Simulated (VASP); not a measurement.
# How SCF threshold and SCF solver change a VASP run on TiC, part 3 of 3

A convergence test on TiC: the SCF threshold and SCF solver. The atoms are off their equilibrium sites, so that forces can be compared too. The series runs use PBE. The atoms of the start are displaced at random from the sites of a Fm-3m cell.

VASP 6.6.1; PBE; plane waves and PAW (Ti_sv, C).

Still holding for the runs below: The k-mesh is coarse for a metal.

So far. Step 13 (SCF solver: ALGO = Damped): Against the first of the series the energy moves by +0.01 meV an atom and the pressure by -0.03 GPa, after 30 cycles in 31 s. Step 14 (SCF solver: AMIX = 0.1, BMIX = 0.01): Against the first of the series the energy stays within 0.01 meV an atom; the pressure moves by -0.07 GPa, after 17 cycles in 27 s.

The database entry behind the starting cell differs from later determinations by our own check (0.1 to 0.3 % short, probably kX units), so it need not match the best structure at ambient conditions.

### 15. SCF solver: AMIX = 0.8 (continued)

From OUTCAR (step 15):

```text
  Total        0.5951557      0.3913847      0.4204517     -0.0272479     -0.0105319     -0.0722333
  in kB       47.3556978     31.1419302     33.4547490     -2.1680799     -0.8380061     -5.7475011
  external PRESSURE =      37.3174590 kB  Pullay stress =       0.0000000 kB

 POSITION                                       TOTAL-FORCE (eV/Angst)
 -----------------------------------------------------------------------------------
      0.02153      2.16244      2.16247        -0.741660     -0.118143     -0.319144
      2.09869      2.14990      2.12794         0.741660      0.118143      0.319144
 -----------------------------------------------------------------------------------
    total drift:                                0.000093     -0.000016     -0.000013

  FREE ENERGIE OF THE ION-ELECTRON SYSTEM (eV)
  ---------------------------------------------------
  free  energy   TOTEN  =       -18.6686174968 eV

  energy  without entropy=      -18.6661499695  energy(sigma->0) =      -18.66738373

[... 2 parts as in an earlier step ...]

[... 1 further part left out ...]
[key lines of the parts left out:]
E-fermi :   9.5370
```

Against the first of the series the energy stays within 0.01 meV an atom; the pressure moves by -0.01 GPa, after 16 cycles in 25 s.

### 16. SCF solver: IMIX = 1, AMIX = 0.2

INCAR reads:

```
SYSTEM = TiC
PREC = Accurate
ENCUT = 520
EDIFF = 1E-06
NELM = 100
ISMEAR = -1
SIGMA = 0.05
LREAL = .FALSE.
ALGO = Normal
GGA = PE
NBANDS = 14
LASPH = .TRUE.
LORBIT = 11
LWAVE = .FALSE.
LCHARG = .FALSE.
KPAR = 2
ISIF = 2
IMIX = 1
AMIX = 0.2
```

POSCAR reads:

```
TiC
1.0
    0.0000000000      2.1593000000      2.1593000000
    2.1593000000      0.0000000000      2.1593000000
    2.1593000000      2.1593000000      0.0000000000
Ti C
1 1
Direct
   -0.0035250000      0.0049920000      0.0049780000
    0.5045960000      0.4808790000      0.4910510000
```

KPOINTS reads:

```
Automatic mesh
0
Gamma
9 9 9
0 0 0
```

The projector-augmented-wave data sets are Ti_sv and C (PBE family, release 64).

Command:

```sh
$ mpirun -np 2 vasp_std
```

What it wrote:

```text
[... set-up lines as in an earlier step ...]
 entering main loop
       N       E                     dE             d eps       ncg     rms          rms(c)
[... 5 cycles as in an earlier step ...]
DAV:   6    -0.193385297082E+02    0.49251E+01   -0.33368E+00 15036   0.302E+01    0.972E+00
DAV:   7    -0.187080247992E+02    0.63050E+00   -0.77778E-01 15906   0.120E+01    0.586E+00
DAV:   8    -0.186688088332E+02    0.39216E-01   -0.80318E-02 14812   0.332E+00    0.450E+00
DAV:   9    -0.186645744013E+02    0.42344E-02   -0.86223E-03 14480   0.956E-01    0.356E+00
[...]
DAV:  33    -0.186686129833E+02   -0.18028E-05   -0.42095E-07  6454   0.597E-03    0.192E-02
DAV:  34    -0.186686142639E+02   -0.12807E-05   -0.32902E-07  5518   0.553E-03    0.156E-02
DAV:  35    -0.186686151742E+02   -0.91029E-06   -0.28338E-07  5344   0.503E-03
   1 F= -.18668615E+02 E0= -.18667381E+02  d E =-.246742E-02
```

It took 59 s on 2 MPI ranks of Intel Xeon 6975P-C (Granite Rapids), shared host; peak memory 0.42 GiB.

From OUTCAR (step 16):

```text
  Total        0.5793717      0.3757256      0.4047860     -0.0272449     -0.0105390     -0.0722130
  in kB       46.0997861     29.8959522     32.2082521     -2.1678398     -0.8385736     -5.7458852
  external PRESSURE =      36.0679968 kB  Pullay stress =       0.0000000 kB

 POSITION                                       TOTAL-FORCE (eV/Angst)
 -----------------------------------------------------------------------------------
      0.02153      2.16244      2.16247        -0.741785     -0.118160     -0.319185
      2.09869      2.14990      2.12794         0.741785      0.118160      0.319185
 -----------------------------------------------------------------------------------
    total drift:                                0.000258      0.000011      0.000055

  FREE ENERGIE OF THE ION-ELECTRON SYSTEM (eV)
  ---------------------------------------------------
  free  energy   TOTEN  =       -18.6686151742 eV

  energy  without entropy=      -18.6661477525  energy(sigma->0) =      -18.66738146

[... 2 parts as in an earlier step ...]

[... 1 further part left out ...]
[key lines of the parts left out:]
E-fermi :   9.5372
```

Against the first of the series the energy stays within 0.01 meV an atom; the pressure moves by -0.13 GPa, after 35 cycles in 59 s.

### 17. The SCF solver series as a table

This step: convergence of PBE results with the solver; plane waves and PAW (VASP 6.6.1).

This step runs nothing: it gathers the runs above.

Differences are taken from the run with ALGO = Normal. Results of the series, by row:

```
                setting     status  energy less the reference (meV/atom)  pressure (GPa)  largest force difference (meV/Å)  SCF cycles  wall time (s)
          ALGO = Normal  converged                                     0           3.738                                 0          14           19.6
            ALGO = Fast  converged                               7.90e-4           3.738                             0.248          25             48
        ALGO = VeryFast  converged                               0.00227           3.716                             0.333          40             74
             ALGO = All  converged                               9.05e-4           3.735                             0.308          25             32
          ALGO = Damped  converged                              0.006915           3.707                             0.138          30             31
AMIX = 0.1, BMIX = 0.01  converged                              -2.75e-4           3.664                             0.203          17             27
             AMIX = 0.8  converged                               2.60e-4           3.732                             0.013          16             25
   IMIX = 1, AMIX = 0.2  converged                              0.001395           3.607                             0.112          35             59
```

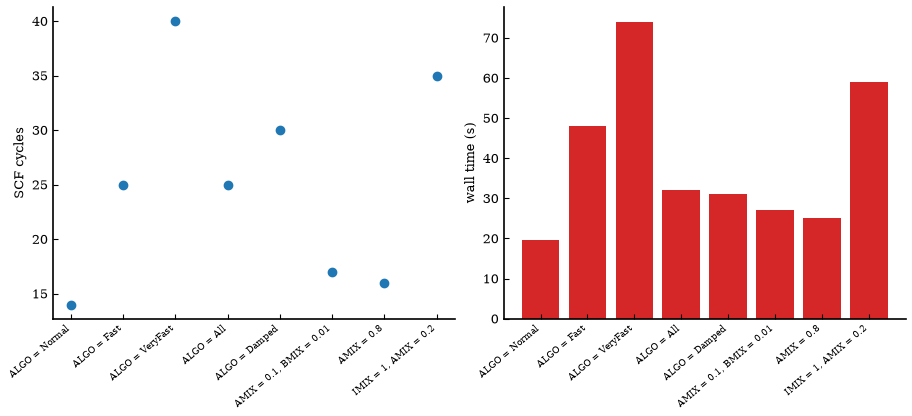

The SCF cycles and the wall time by setting.

### 18. What came out

```yaml
scf_threshold_from_which_the_energy_stays_within_10_mev_atom_of_the_reference: EDIFF = 0.01
scf_threshold_from_which_the_energy_stays_within_1_mev_atom_of_the_reference: EDIFF = 0.01
scf_threshold_from_which_the_pressure_stays_within_0p2_gpa_of_the_reference: EDIFF = 1E-04
spread_of_the_pressure_over_the_scf_threshold: 5.46 GPa
spread_of_the_energy_over_the_scf_threshold: 0.990 meV/atom
fewest_scf_cycles: ALGO = Normal (14)
most_scf_cycles_among_converged_runs: ALGO = VeryFast (40)
spread_of_the_pressure_over_the_scf_solver: 0.132 GPa
spread_of_the_energy_over_the_scf_solver: 0.00719 meV/atom
```

**Reading.** From EDIFF = 0.01 on, the energy stays within 1 meV an atom of the reference, at 66 % of its time. The pressure holds within 0.2 GPa from EDIFF = 1E-04 on. The loosest stop saves 8 of 18 cycles and costs -1.0 meV an atom, +4.94 GPa, 1.4 meV/Å in forces. All SCF solvers that converged agree within 0.05 meV an atom. No setting beats the 20 s of ALGO = Normal by a fifth or more; the slowest converged run is ALGO = VeryFast, at 74 s. On a shared host such times are rough. Yet the pressure of IMIX = 1, AMIX = 0.2 is -0.13 GPa off: EDIFF tests the energy, which is second order in the error of the density, while the stress is first order.

[Lines on the potential files, build, host, timing and source positions are cut from VASP's logs without a mark.]

[Logs are printed without paths, hosts, clocks, repeated set-up lines and the standing remarks that a program may print on its own settings, such as how far it seeks lower states.]

[Hosts, paths, dates, database ids (printed as entryN), source tags and the programs' standing remarks are cut or masked in the printed files.]

[A measured line is paired with the nearest computed mode of its activity, which favours agreement.]

[In band tables of VASP the shares of atoms and orbitals are scaled to a sum of 1 inside the atoms' spheres.]
